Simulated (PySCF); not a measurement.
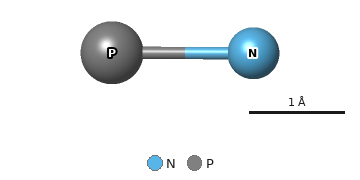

*The structure as given in the input (ball-and-stick view, seen on its broad side).*

Bond lengths as drawn: N–P 1.49 Å.

PN: single-point calculation

- system: PN (phosphorous nitride), SMILES N#P
- method: RPA (PBE)/STO-6G, RKS (PySCF 2.14.0)

The input (input.py):
```python
from pyscf import gto, dft
from pyscf.gw.rpa import RPA

mol = gto.M(
    atom='N 0.000000 0.000000 0.000000; P 0.000000 0.000000 1.490866',
    max_memory=1860,
    spin=0,
    basis='sto-6g',
    verbose=4,
)

mf = dft.RKS(mol)
mf.xc = 'pbe'
mf.conv_tol = 1e-10
mf.grids.level = 5
mf.kernel()
if not mf.converged:
    mf = mf.newton().run(mf.mo_coeff, mf.mo_occ)

rpa = RPA(mf, frozen=6)
rpa.kernel()
e_exx = mf.to_hf().energy_tot(mf.make_rdm1())
etot = e_exx + rpa.e_corr
print(f'total energy: {etot:.8f} hartree')
```

Machine: 1 thread of Arm Neoverse V1, 24 GiB of memory available, shared host.

Launch command:
```bash
OMP_NUM_THREADS=1 python input.py
```

Log:
```
PySCF version 2.14.0

[INPUT] num. atoms = 2
[INPUT] num. electrons = 22
[INPUT] charge = 0
[INPUT] spin (= nelec alpha-beta = 2S) = 0
[INPUT] symmetry False subgroup None
[INPUT] Mole.unit = angstrom
[INPUT] Symbol           X                Y                Z      unit          X                Y                Z       unit  Magmom
[INPUT]  1 N      0.000000000000   0.000000000000   0.000000000000 AA    0.000000000000   0.000000000000   0.000000000000 Bohr   0.0
[INPUT]  2 P      0.000000000000   0.000000000000   1.490866000000 AA    0.000000000000   0.000000000000   2.817328428426 Bohr   0.0

nuclear repulsion = 37.2693502612576
number of shells = 8
number of NR pGTOs = 84
number of NR cGTOs = 14
basis = sto-6g
ecp = {}

******** <class 'pyscf.dft.rks.RKS'> ********
method = RKS
initial guess = minao
damping factor = 0
level_shift factor = 0
DIIS = <class 'pyscf.scf.diis.CDIIS'>
diis_start_cycle = 1
diis_space = 8
diis_damp = 0
SCF conv_tol = 1e-10
SCF conv_tol_grad = None
SCF max_cycles = 50
direct_scf = True
direct_scf_tol = 1e-13
XC library pyscf.dft.libxc version 7.0.0
    S. Lehtola, C. Steigemann, M. J.T. Oliveira, and M. A.L. Marques.,  SoftwareX 7, 1–5 (2018)
XC functionals = pbe
    J. P. Perdew, K. Burke, and M. Ernzerhof.,  Phys. Rev. Lett. 77, 3865 (1996)
    J. P. Perdew, K. Burke, and M. Ernzerhof.,  Phys. Rev. Lett. 78, 1396 (1997)
    J. P. Perdew, K. Burke, and M. Ernzerhof.,  Phys. Rev. Lett. 77, 3865 (1996)
    J. P. Perdew, K. Burke, and M. Ernzerhof.,  Phys. Rev. Lett. 78, 1396 (1997)
radial grids:
    Treutler-Ahlrichs [JCP 102, 346 (1995); DOI:10.1063/1.469408] (M4) radial grids

becke partition: Becke, JCP 88, 2547 (1988); DOI:10.1063/1.454033
pruning grids: <function nwchem_prune>
grids dens level: 5
symmetrized grids: False
atomic radii adjust function: <function treutler_atomic_radii_adjust>
small_rho_cutoff = 0
Set gradient conv threshold to 1e-05
Initial guess from minao.
tot grids = 85704
init E= -394.419763482972
  HOMO = -0.280875300635794  LUMO = -0.0441038345922448  gap/eV = 6.44288
cycle= 1 E= -394.170868457876  delta_E= 0.249  |g|= 0.878  |ddm|= 2.44
  HOMO = 0.100776143035038  LUMO = 0.288123654731126  gap/eV = 5.09799
cycle= 2 E= -392.393837441068  delta_E= 1.78  |g|= 1.85  |ddm|= 3.91
  HOMO = -0.166410052165285  LUMO = 0.0442515016312791  gap/eV = 5.73239
cycle= 3 E= -394.233492339656  delta_E= -1.84  |g|= 0.788  |ddm|= 3.78
  HOMO = -0.167665769311328  LUMO = 0.045056701939214  gap/eV = 5.78847
cycle= 4 E= -394.238102319304  delta_E= -0.00461  |g|= 0.778  |ddm|= 0.0416
  HOMO = -0.166188881770025  LUMO = 0.0343429148350524  gap/eV = 5.45675
cycle= 5 E= -394.369241017923  delta_E= -0.131  |g|= 0.449  |ddm|= 0.376
  HOMO = -0.152193047692893  LUMO = 0.0386030797778068  gap/eV = 5.19183
cycle= 6 E= -394.418109502244  delta_E= -0.0489  |g|= 0.196  |ddm|= 0.264
  HOMO = -0.143267312073326  LUMO = 0.0431069745456747  gap/eV = 5.07150
cycle= 7 E= -394.429119576276  delta_E= -0.011  |g|= 0.00794  |ddm|= 0.187
  HOMO = -0.142797020974098  LUMO = 0.0433733399220764  gap/eV = 5.06595
cycle= 8 E= -394.429137725547  delta_E= -1.81e-05  |g|= 0.000102  |ddm|= 0.00791
  HOMO = -0.142788091136107  LUMO = 0.0433828726723112  gap/eV = 5.06597
cycle= 9 E= -394.429137728478  delta_E= -2.93e-09  |g|= 3.45e-06  |ddm|= 9.78e-05
  HOMO = -0.14278795021912  LUMO = 0.0433829283801429  gap/eV = 5.06597
cycle= 10 E= -394.429137728481  delta_E= -3.47e-12  |g|= 3.4e-07  |ddm|= 3.2e-06
  HOMO = -0.142787863530459  LUMO = 0.0433829663614764  gap/eV = 5.06597
```

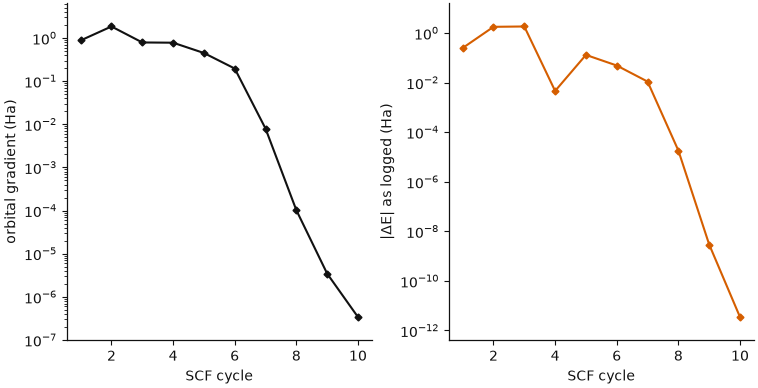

*Convergence of the self-consistent field: orbital gradient and size of the energy change against the SCF cycle.*

The residual comes down, with one marked jump up, by a factor of about 2, at step 2.

```
Extra cycle  E= -394.42913772848  delta_E= 1.08e-12  |g|= 1.79e-06  |ddm|= 2.1e-06
converged SCF energy = -394.42913772848
ETB for P: l = 0, exps = 0.2549622924 * 2^n , n = 0..15
ETB for P: l = 1, exps = 0.2549622924 * 2^n , n = 0..13
ETB for P: l = 2, exps = 0.2549622924 * 2^n , n = 0..11
ETB for N: l = 0, exps = 0.3693673104 * 2^n , n = 0..12
ETB for N: l = 1, exps = 0.3693673104 * 2^n , n = 0..10
ETB for N: l = 2, exps = 0.3693673104 * 2^n , n = 0..7

WARN: Even tempered Gaussians are generated as DF auxbasis for  P N

******** <class 'pyscf.gw.rpa.RPA'> ********
method = RPA
nocc = 5  nmo = 8
frozen orbitals = 6
mem_avail = 1682.98  mem_blk = 0.00  auxlen = 204

******** <class 'pyscf.df.df.DF'> ********
auxbasis = auxmol.basis = {'P': [[0, [np.float64(8354.6043973632), 1]], [0, [np.float64(4177.3021986816), 1]], [0, [np.float64(2088.6510993408), 1]], [0, [np.float64(1044.3255496704), 1]], [0, [np.float64(522.1627748352), 1]], [0, [np.float64(261.0813874176), 1]], [0, [np.float64(130.5406937088), 1]], [0, [np.float64(65.2703468544), 1]], [0, [np.float64(32.6351734272), 1]], [0, [np.float64(16.3175867136), 1]], [0, [np.float64(8.1587933568), 1]], [0, [np.float64(4.0793966784), 1]], [0, [np.float64(2.0396983392), 1]], [0, [np.float64(1.0198491696), 1]], [0, [np.float64(0.5099245848), 1]], [0, [np.float64(0.2549622924), 1]], [1, [np.float64(2088.6510993408), 1]], [1, [np.float64(1044.3255496704), 1]], [1, [np.float64(522.1627748352), 1]], [1, [np.float64(261.0813874176), 1]], [1, [np.float64(130.5406937088), 1]], [1, [np.float64(65.2703468544), 1]], [1, [np.float64(32.6351734272), 1]], [1, [np.float64(16.3175867136), 1]], [1, [np.float64(8.1587933568), 1]], [1, [np.float64(4.0793966784), 1]], [1, [np.float64(2.0396983392), 1]], [1, [np.float64(1.0198491696), 1]], [1, [np.float64(0.5099245848), 1]], [1, [np.float64(0.2549622924), 1]], [2, [np.float64(522.1627748352), 1]], [2, [np.float64(261.0813874176), 1]], [2, [np.float64(130.5406937088), 1]], [2, [np.float64(65.2703468544), 1]], [2, [np.float64(32.6351734272), 1]], [2, [np.float64(16.3175867136), 1]], [2, [np.float64(8.1587933568), 1]], [2, [np.float64(4.0793966784), 1]], [2, [np.float64(2.0396983392), 1]], [2, [np.float64(1.0198491696), 1]], [2, [np.float64(0.5099245848), 1]], [2, [np.float64(0.2549622924), 1]]], 'N': [[0, [np.float64(1512.9285033984), 1]], [0, [np.float64(756.4642516992), 1]], [0, [np.float64(378.2321258496), 1]], [0, [np.float64(189.1160629248), 1]], [0, [np.float64(94.5580314624), 1]], [0, [np.float64(47.2790157312), 1]], [0, [np.float64(23.6395078656), 1]], [0, [np.float64(11.8197539328), 1]], [0, [np.float64(5.9098769664), 1]], [0, [np.float64(2.9549384832), 1]], [0, [np.float64(1.4774692416), 1]], [0, [np.float64(0.7387346208), 1]], [0, [np.float64(0.3693673104), 1]], [1, [np.float64(378.2321258496), 1]], [1, [np.float64(189.1160629248), 1]], [1, [np.float64(94.5580314624), 1]], [1, [np.float64(47.2790157312), 1]], [1, [np.float64(23.6395078656), 1]], [1, [np.float64(11.8197539328), 1]], [1, [np.float64(5.9098769664), 1]], [1, [np.float64(2.9549384832), 1]], [1, [np.float64(1.4774692416), 1]], [1, [np.float64(0.7387346208), 1]], [1, [np.float64(0.3693673104), 1]], [2, [np.float64(47.2790157312), 1]], [2, [np.float64(23.6395078656), 1]], [2, [np.float64(11.8197539328), 1]], [2, [np.float64(5.9098769664), 1]], [2, [np.float64(2.9549384832), 1]], [2, [np.float64(1.4774692416), 1]], [2, [np.float64(0.7387346208), 1]], [2, [np.float64(0.3693673104), 1]]]}
Lowest orbital energy difference:  1.8617e-01
E(RPA) = -393.964861700018  E_corr = -0.229426870849796  E_hf = -393.735434829168
total energy: -393.96654168 hartree
```

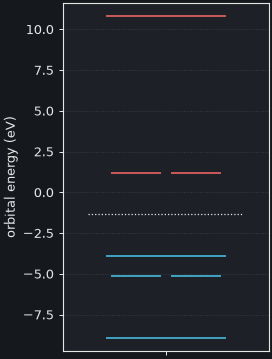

*Orbital energies near the frontier (SCF reference); the dotted line parts filled from empty levels, and levels within 0.02 eV of each other stand side by side.*

Highest filled −3.89 eV, lowest empty 1.18 eV, 5.07 eV apart.

Key numbers:

| quantity | value |
| --- | --- |
| outcome | converged |
| total energy | −393.966542 hartree |
| SCF energy | −394.429138 hartree |
| correlation energy | −0.229427 hartree |
| basis functions | 14 |
| HOMO of the SCF reference | −3.89 eV |
| LUMO of the SCF reference | 1.18 eV |
| wall time | 1.9 s |
| peak memory | 0.17 GiB |
